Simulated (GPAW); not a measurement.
# C K ELNES/XANES of Mn3ZnC (Pm-3m) from DFT, part 2 of 2

Aim: the near-edge shape at the C K edge of Mn3ZnC (Pm-3m), and what the core hole does to it.

GPAW 26.7.0; X-ray absorption from dipole matrix elements to empty bands, plane-wave PAW LDA.

So far. Step 2 (Ground state of the crystal): The mesh shows no gap, so the system is treated as a metal and the core electron is put at the Fermi level (neutral cell). Step 3 (Spectrum without a core hole, C atom 5): Main maxima below 24 eV (height): 2.7 eV (1.45), 5.1 eV (1.71), 9.6 eV (1.44), 17.0 eV (1.43) and 23.7 eV (0.62). A K edge sees empty p states; the first features are C p mixed into the empty d states of the Mn neighbours, and the broad ones above probably into the cations' higher empty bands.

**5. Spectrum with XCH, C atom 5**

The holes are 5.5 Å apart. In GPAW the data set carries the hole's charge, so charge=0 means a charged cell and charge=-1 a neutral one. The excited electron is kept in the cell, where it fills the lowest empty states and screens the hole. After the field has converged, empty bands are computed with the density fixed and the dipole matrix elements are summed.

Contents of xas.py:

```python
import numpy as np
from ase import Atoms
from ase.parallel import parprint, paropen
from gpaw import GPAW, PW, FermiDirac, Mixer, MixerDif, setup_paths
from gpaw.test import gen
setup_paths.insert(0, '.')
gen('C', name='fch1s', xcname='LDA', corehole=(1, 0, 1), write_xml=True)
from gpaw.mpi import world
world.barrier()

atoms = Atoms('Zn2Mn6C2',
    cell=[[3.875537, 0, 3.875537],
     [0, 3.875537, 3.875537],
     [0, -3.875537, 3.875537]],
    scaled_positions=[[0, 0, 0],
     [0, 0.5, 0.5],
     [0.5, 0, 0],
     [0.5, 0.5, 0.5],
     [0.5, 0, 0.5],
     [0.5, 0.5, 0],
     [0, 0.5, 0],
     [0, 0, 0.5],
     [0.5, 0.25, 0.75],
     [0.5, 0.75, 0.25]],
    magmoms=[0.0, 0.0, 4.0, 4.0, 4.0, 4.0, 4.0, 4.0, 0.0, 0.0],
    pbc=True)
atoms.calc = calc = GPAW(legacy_gpaw=True, mode=PW(430, force_complex_dtype=True), xc='LDA', setups={8: 'fch1s'},
    kpts={'size': (6, 6, 6), 'gamma': True}, occupations=FermiDirac(0.1),
    charge=-1, mixer=MixerDif(0.05, 8, 50), maxiter=150,
    convergence={'density': 0.0001, 'eigenstates': 1e-6}, txt='scf.txt')
energy = atoms.get_potential_energy() + calc.get_reference_energy()
ef = calc.get_fermi_level()
out = dict(energy=energy, fermi=ef, forces=atoms.get_forces().tolist(), magmoms=atoms.get_magnetic_moments().tolist())
parprint(f'all-electron energy {energy:.4f} eV, Fermi level {ef:.4f} eV')
ev = np.array([[calc.get_eigenvalues(k, s) for k in range(len(calc.get_ibz_k_points()))] for s in range(calc.get_number_of_spins())])
out['homo'], out['lumo'], out['counts'] = ev[ev < ef].max(), ev[ev > ef].min(), sorted(set((ev < ef).sum((0, 2)).tolist()))
out['filled'] = (ev[:, 0] < ef).sum(1).tolist()

from ase.units import Ha
from gpaw.xas import dipole_matrix_elements
nb = int(calc.get_number_of_electrons() / 2) + 102
top, nb = nb, nb + 8 + nb // 12
nscf = calc.fixed_density(kpts={'size': (8, 8, 8), 'gamma': True}, nbands=nb,
    convergence={'bands': top, 'eigenstates': 1e-5}, maxiter=60, txt='nscf.txt')
cell = atoms.cell.array
ops = [cell.T @ U.T @ np.linalg.inv(cell.T) for U in nscf.wfs.kd.symmetry.op_scc]
E = np.arange(-6, 34, 0.1)
fwhm = np.interp(E, [4, 25], [0.9, 3.5])
Y, X, zero, highest = 0, 0, 1e9, 1e9
for spin in range(nscf.get_number_of_spins()):
    wfs = nscf.wfs
    A = dipole_matrix_elements(wfs.setups[8])
    eps = np.zeros((wfs.kd.nibzkpts, nb))
    d = np.zeros((3, A.shape[1], wfs.kd.nibzkpts, nb), complex)
    for kpt in wfs.kpt_u:
        if kpt.s == spin and 8 in kpt.P_ani:
            eps[kpt.k] = kpt.eps_n * Ha
            d[:, :, kpt.k] = (kpt.weight * wfs.nspins / 2) ** 0.5 * np.inner(A, kpt.P_ani[8])
    world.sum(eps)
    world.sum(d)
    T = np.einsum('amkn,bmkn->abkn', d, d.conj()).real
    T = sum(np.einsum('ai,ijkn,bj->abkn', R, T, R) for R in ops) / len(ops)
    empty = eps > ef
    zero, highest = min(zero, eps[empty].min()), min(highest, eps[:, top - 1].min())
    lines = [(eps, T, empty)] if spin == 0 else lines + [(eps, T, empty)]
for eps, T, empty in lines:
    f = np.einsum('aakn->akn', T).reshape(3, -1)
    x = eps.ravel() - zero
    w = np.interp(x, E, fwhm) / 2.35482
    g = np.exp(-0.5 * ((E[:, None] - x) / w) ** 2) / (w * (2 * np.pi) ** 0.5)
    Y = Y + (f * empty.ravel()) @ g.T
    X = X + (f * ~empty.ravel()) @ g.T
out.update(E=E.round(2).tolist(), xas=Y.tolist(), xes=X.tolist(), zero=zero, valid=highest - zero, nk=len(eps), nb=nb)
for i in range(0, len(E), 10):
    parprint(f'{E[i]:7.2f}', *(f'{v:10.3e}' for v in Y[:, i]))
import json
with paropen('out.json', 'w') as f:
    json.dump(out, f)
```

Launch:

```sh
> OMP_NUM_THREADS=1 mpirun -n 2 gpaw python xas.py
```

Numbers of over 12 decimals in the logs are rounded to 6 here.

The program printed:

```text
Input parameters:
  charge: -1
  convergence: {density: 0.0001,
                eigenstates: 1e-06}
  kpts: {gamma: True,
         size: (6, 6, 6)}
  maxiter: 150
  mixer: {backend: pulay,
          beta: 0.05,
          method: difference,
          nmaxold: 8,
          weight: 50}
  mode: {ecut: 430.0,
         force_complex_dtype: True,
         name: pw}
  occupations: {fixmagmom: False,
                name: fermi-dirac,
                width: 0.1}
  setups: {8: fch1s}

Initialize ...

[... PAW data sets ...]

Reference energy: -288044.749328  # eV

Spin-polarized calculation.
Initial magnetic moment: 24.000000

[... convergence settings ...]
Symmetries present (total): 24
  [... symmetry matrices ...]

216 k-points: 6 x 6 x 6 Monkhorst-Pack grid + [1/12,1/12,1/12]
16 k-points in the irreducible part of the Brillouin zone
       k-points in crystal coordinates                weights
   0:     0.00000000    0.00000000    0.00000000          1/216
   1:     0.16666667    0.16666667    0.00000000          8/216
   2:     0.16666667    0.16666667    0.16666667          6/216
   3:     0.33333333    0.16666667    0.16666667         12/216
   4:     0.33333333    0.33333333   -0.33333333         12/216
   5:     0.33333333    0.33333333    0.00000000          8/216
   6:     0.33333333    0.33333333    0.16666667         24/216
   7:     0.33333333    0.33333333    0.33333333          6/216
   8:     0.50000000    0.33333333   -0.33333333         12/216
   9:     0.50000000    0.33333333   -0.16666667         24/216
          ...
  15:     0.50000000    0.50000000    0.50000000          3/216

Wave functions: Plane wave expansion
  Cutoff energy: 430.000 eV
  Number of coefficients (min, max): 2335, 2397
  Pulay-stress correction: 0.000000 eV/Ang^3 (de/decut=0.000000)
  Using FFTW library
  Wavefunction extrapolation:
    Improved wavefunction reuse through dual PAW basis

Occupation numbers: Fermi-Dirac:
  width: 0.1000  # eV

Eigensolver
   Davidson(niter=2)

Densities:
  Coarse grid: 27*27*27 grid
  Fine grid: 54*54*54 grid
  Total Charge: 0.000000

Density mixing:
  Method: difference
  Backend: pulay
  Linear mixing parameter: 0.05
  old densities: 8
  Width of damping distribution: 1.1
  Damping of long wavelength oscillations: 50

[... Hamiltonian set-up ...]
Number of atoms: 10
Number of atomic orbitals: 104
Number of bands in calculation: 93
Number of valence electrons: 123
Bands to converge: occupied

... initialized

Initializing position-dependent things.

Density initialized from atomic densities
Creating initial wave functions:
  93 bands from LCAO basis set

               C
             Mn
            C  Mn
         Zn
          Mn
            Mn
             Mn
       Mn
         Zn

Atomic positions and initial magnetic moments

Positions:
   0 Zn     0.000000    0.000000    0.000000    ( 0.0000,  0.0000,  0.0000)
   1 Zn     0.000000    0.000000    3.875537    ( 0.0000,  0.0000,  0.0000)
   2 Mn     1.937769    0.000000    1.937769    ( 0.0000,  0.0000,  4.0000)
   3 Mn     1.937769    0.000000    5.813306    ( 0.0000,  0.0000,  4.0000)
   4 Mn     1.937769   -1.937769    3.875537    ( 0.0000,  0.0000,  4.0000)
   5 Mn     1.937769    1.937769    3.875537    ( 0.0000,  0.0000,  4.0000)
   6 Mn     0.000000    1.937769    1.937769    ( 0.0000,  0.0000,  4.0000)
   7 Mn     0.000000   -1.937769    1.937769    ( 0.0000,  0.0000,  4.0000)
   8 C      1.937769   -1.937769    5.813306    ( 0.0000,  0.0000,  0.0000)
   9 C      1.937769    1.937769    5.813306    ( 0.0000,  0.0000,  0.0000)

Unit cell:
           periodic     x           y           z      points  spacing
  1. axis:    yes    3.875537    0.000000    3.875537    27     0.1435
  2. axis:    yes    0.000000    3.875537    3.875537    27     0.1657
  3. axis:    yes    0.000000   -3.875537    3.875537    27     0.1657

[...]
iter:  19  -110.613981c  -7.27c -3.36    +10.4443
iter:  20  -110.614080c  -7.08c -3.38    +10.4454
iter:  21  -110.613672c  -5.72  -3.35    +10.4448
iter:  22  -110.614011c  -6.12c -3.39    +10.4453
iter:  23  -110.613170c  -5.70  -3.34    +10.4454
iter:  24  -110.613237c  -6.33c -3.59    +10.4455
iter:  25  -110.613469c  -6.02c -3.54    +10.4537
iter:  26  -110.612847c  -5.37  -3.46    +10.4576
iter:  27  -110.613029c  -5.34  -4.07c   +10.4500
iter:  28  -110.612748c  -6.00c -3.82    +10.4375
iter:  29  -110.612804c  -6.59c -4.18c   +10.4702

Converged after 29 iterations.

Dipole moment: (0.000000, -0.011102, 0.000000) |e|*Ang

Total magnetic moment: (0.000000, 0.000000, 10.470206)
Local magnetic moments:
   0 Zn ( 0.000000,  0.000000, -0.054539)
   1 Zn ( 0.000000,  0.000000, -0.054539)
   2 Mn ( 0.000000,  0.000000,  1.770428)
   3 Mn ( 0.000000,  0.000000,  1.770428)
   4 Mn ( 0.000000,  0.000000,  1.770428)
   5 Mn ( 0.000000,  0.000000,  1.770428)
   6 Mn ( 0.000000,  0.000000,  1.770428)
   7 Mn ( 0.000000,  0.000000,  1.770428)
   8 C  ( 0.000000,  0.000000, -0.275135)
   9 C  ( 0.000000,  0.000000, -0.073018)

Energy contributions relative to reference atoms: (reference = -288044.749328)

Kinetic:         +3.857592
Potential:       -9.601088
External:        +0.000000
XC:            -105.619985
Entropy (-ST):   -0.361521
Local:           +0.931438
SIC:             +0.000000
--------------------------
Free energy:   -110.793565
Extrapolated:  -110.612804

Spin contamination: 1.956942 electrons
Showing only first 2 kpts
                      Up                     Down
 Kpt  Band  Eigenvalues  Occupancy  Eigenvalues  Occupancy
  0    59      7.31357    0.99986      8.97412    0.00044
  0    60      7.31357    0.99986      9.17634    0.00006
  0    61      7.36885    0.99976      9.17634    0.00006
  0    62      7.36885    0.99976      9.17634    0.00006

  1    59      7.27006    0.99991      8.90588    0.00087
  1    60      7.27007    0.99991      8.90588    0.00087
  1    61      7.46201    0.99939      9.19031    0.00005
  1    62      7.46201    0.99939      9.19031    0.00005

Fermi level: 8.20176

No gap
No difference between direct/indirect transitions

Forces in eV/Ang:
  0 Zn    0.00000    0.00000    0.00000
  1 Zn   -0.00000    0.00000    0.00000
  2 Mn   -0.00000    0.13600   -0.00000
  3 Mn    0.00000   -0.13600    0.00000
  4 Mn    0.00000   -0.00000    0.13600
  5 Mn    0.00000   -0.00000   -0.13600
  6 Mn    0.13600    0.00000    0.00000
  7 Mn   -0.13600    0.00000    0.00000
  8 C    -0.00000    0.00000   -0.00000
  9 C    -0.00000    0.00000   -0.00000
Scalar-relativistic atomic LDA calculation for C (Carbon, Z=6)
Core hole in 1s state (1s occupation: 1.0)
300 radial gridpoints.
|------------------------------------------------|
|------------------------------------------------|
[... the atom generator's iteration count ...]

Energy contributions:
-------------------------
Kinetic:      +26.191319
XC:            -3.250568
Potential:    -49.301465
-------------------------
Total:        -26.360713

state      eigenvalue         ekin         rmax
-----------------------------------------------
1s^1.0 :   -12.242791    17.075241        0.169
2s^2.0 :    -1.088966     2.357774        1.067
2p^2.0 :    -0.788324     2.200265        0.916
-----------------------------------------------
(units: Bohr and Hartree)

Generating PAW setup
Kinetic energy of the core from tauc = 17.083225
Cutoffs:
rc(s)=1.200
rc(p)=1.200
rc(d)=1.200
rc(vbar)=1.080
rc(comp)=1.200
rc(nct)=1.200

Kinetic energy of the core states: 17.075241
Charge: 1.0
Core electrons: 1.0
Valence electrons: 4.0
Pseudo-core charge: 0.009839
Shape function alpha=6.944
Pseudo-electron charge 3.948111
state    eigenvalue         norm
--------------------------------
2s(2) :    -1.088966     1.079442
*s    :    -0.088966
2p(2) :    -0.788324     0.889693
*p    :     0.211676
*d    :     0.000000
--------------------------------

Diagonalizing with gridspacing h=0.050

state   all-electron     PAW
-------------------------------
2s:      -1.088966    -1.089850
2p:      -0.788324    -0.789871
*d:                   -0.068511
*f:                   -0.014334
-------------------------------
all-electron energy -288155.3621 eV, Fermi level 8.2018 eV
  -6.00  2.424e-59  2.424e-59  2.424e-59
  -5.00  5.888e-43  5.888e-43  5.888e-43
  -4.00  1.572e-29  1.572e-29  1.572e-29
  -3.00  4.727e-19  4.727e-19  4.727e-19
  -2.00  1.685e-11  1.685e-11  1.685e-11
  -1.00  8.312e-07  8.312e-07  8.312e-07
  -0.00  1.594e-04  1.594e-04  1.594e-04
[...]
31.00  2.596e-04  2.596e-04  2.596e-04
  32.00  2.514e-04  2.514e-04  2.514e-04
  33.00  2.584e-04  2.584e-04  2.584e-04
```

It took 8.5 min on 2 MPI ranks of Arm Neoverse V2, shared host; peak memory 0.81 GiB.

The C K spectrum, C atom 5, excited-electron core hole (neutral cell) (energy from the lowest empty level; intensity scaled to a mean of 1 over the first 20 eV):

```csv
E (eV),intensity
-2.0,0.00
-0.5,0.04
1.0,1.43
2.5,1.90
4.0,1.49
5.5,1.12
7.0,0.57
8.5,1.21
10.0,0.94
11.5,0.43
13.0,0.49
14.5,0.90
16.0,1.38
17.5,0.95
19.0,0.45
20.5,0.43
22.0,0.52
23.5,0.58
25.0,0.51
26.5,0.51
28.0,0.63
29.5,0.62
31.0,0.52
```

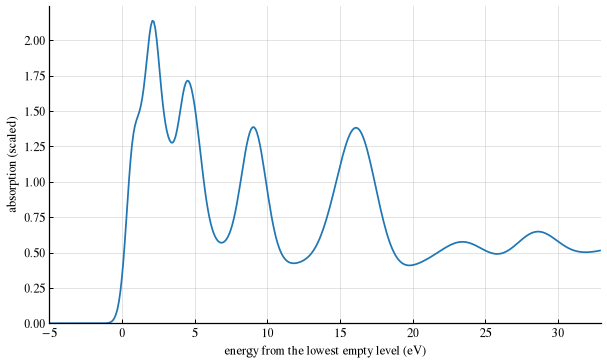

The C K edge, C atom 5, excited-electron core hole (neutral cell): main maxima at 2.1, 4.5 and 9.0 eV.

Main maxima below 24 eV (height): 2.1 eV (2.14), 4.5 eV (1.71), 9.0 eV (1.39), 16.1 eV (1.38) and 23.4 eV (0.58). 

The total-energy difference is 279.30 eV.

**6. What the core hole does**

Both curves are counted from their own zero, so only the shift of weight within the empty states shows.

```
E (eV)  no hole   XCH
  -2.0     0.00  0.00
  -1.0     0.00  0.00
   0.0     0.25  0.32
   1.0     0.84  1.43
   2.0     1.07  2.10
   3.0     1.40  1.41
   4.0     1.28  1.49
   5.0     1.70  1.54
   6.0     1.23  0.76
   7.0     0.75  0.57
   8.0     0.80  0.89
   9.0     1.30  1.39
  10.0     1.35  0.94
  11.0     0.81  0.49
  12.0     0.46  0.43
  13.0     0.46  0.49
  14.0     0.56  0.71
  15.0     0.82  1.11
  16.0     1.21  1.38
  17.0     1.43  1.18
  18.0     1.22  0.72
  19.0     0.80  0.45
  20.0     0.56  0.41
  21.0     0.52  0.45
  22.0     0.56  0.52
  23.0     0.61  0.57
  24.0     0.62  0.57
  25.0     0.58  0.51
  26.0     0.52  0.49
  27.0     0.49  0.55
  28.0     0.55  0.63
  29.0     0.64  0.64
  30.0     0.67  0.58
  31.0     0.62  0.52
  32.0     0.56  0.50
```

With each curve scaled to its own mean, the area from −2 to 6 eV with the hole is 8.7 against 7.2, and the centre of weight from −1 to 20 eV moves by -1.0 eV: the hole pulls the absorber's empty states down.

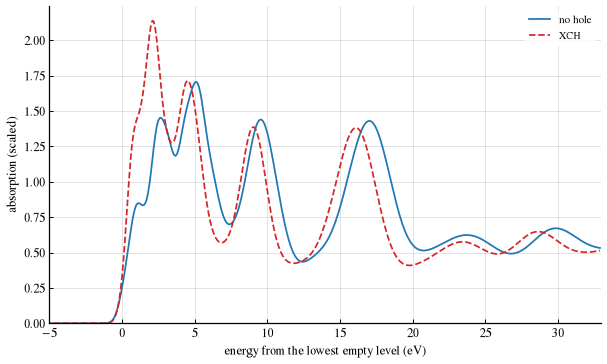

The C K edge with and without the core hole, each from its own zero; the highest intensity below 16 eV lies at 2.1 eV with the hole.

**7. Results**

| Item | Value |
| --- | --- |
| absorber and edge | C K, atom 5 of the ground-state input (counted from 1) |
| surroundings | 6 Mn at 1.94 Å (octahedral, site symmetry m-3m) |
| highest intensity below 16 eV | 2.1 eV above the zero, height 2.14 |
| photon energy of the zero (spin-polarised hole, raw) | 279.3 eV (LDA puts this hole about 3 eV below PBE, itself good to a few eV) |

What this shows: The C K edge of atom 5, with 6 Mn at 1.94 Å (octahedral, site symmetry m-3m), has its highest intensity of the first 16 eV at 2.1 eV above the zero, near 281 eV in photon energy (LDA puts this hole about 3 eV below PBE, itself good to a few eV), 2.1 times the mean level of the first 20 eV (Gaussian full width 0.9 eV up to 4 eV, rising linearly to 3.5 eV at 25 eV). With each curve scaled to its own mean, the area from −2 to 6 eV with the hole is 8.7 against 7.2, and the centre of weight from −1 to 20 eV moves by -1.0 eV: the hole pulls the absorber's empty states down. The hole lies in one spin channel, while the script sums the empty states of both and takes the lower zero; where the two channels are split, this blurs and shifts the curve. The spins start ferromagnetically in a simple order, which needn't be the measured one; gap and edge can depend on it. The holes are only 5.5 Å apart, so the shape is probably not converged with cell size; no larger cell was run here. The structure is a computed Materials Project entry and may be a hypothetical form.

[Banner, clock and machine lines of the logs are left out without a mark of their own.]

[Logs are printed without paths, hosts, clocks, repeated set-up lines and the standing remarks that a program may print on its own settings, such as how far it seeks lower states.]

[Hosts, paths, dates, database ids (printed as entryN), source tags and the programs' standing remarks are cut or masked in the printed files.]

[Lists of maxima count a maximum above −3 eV only where it reaches 4 % of the highest in the window and stands out from its surroundings by 2 % of it (1.5 % where it reaches 55 %); shoulders and weaker maxima are passed over, and of the rest the first, up to two pre-edge ones and the few strongest are named.]
